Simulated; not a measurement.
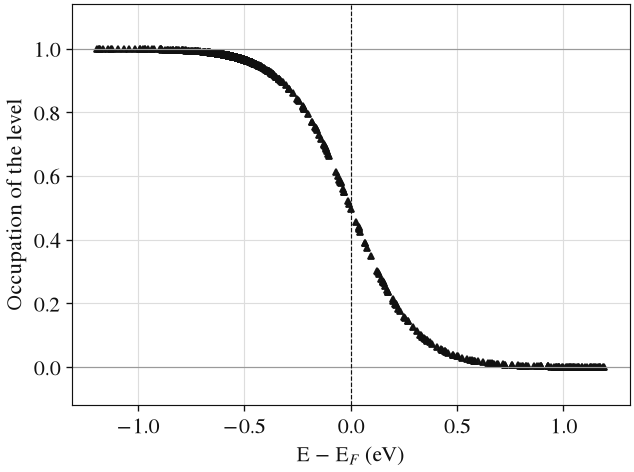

Occupations of the one-electron levels of the k mesh against their energy, from a run on EuAlSi, space group P-6m2 (No. 187), 6 atoms in the cell, with the program.

**Which smearing scheme was used (Fermi-Dirac, Gaussian, Methfessel-Paxton or cold), and about what width?**

Fermi-Dirac smearing with a width of 0.15 eV. The occupations stay between 0 and 1 and have long exponential tails; the slope at the Fermi level is 1/(4 × width).

Timing: the run behind this (6 atoms in its input) took 2.1 min of wall time on one thread of Arm Neoverse V1. The host was shared with other jobs. The program was a development build.
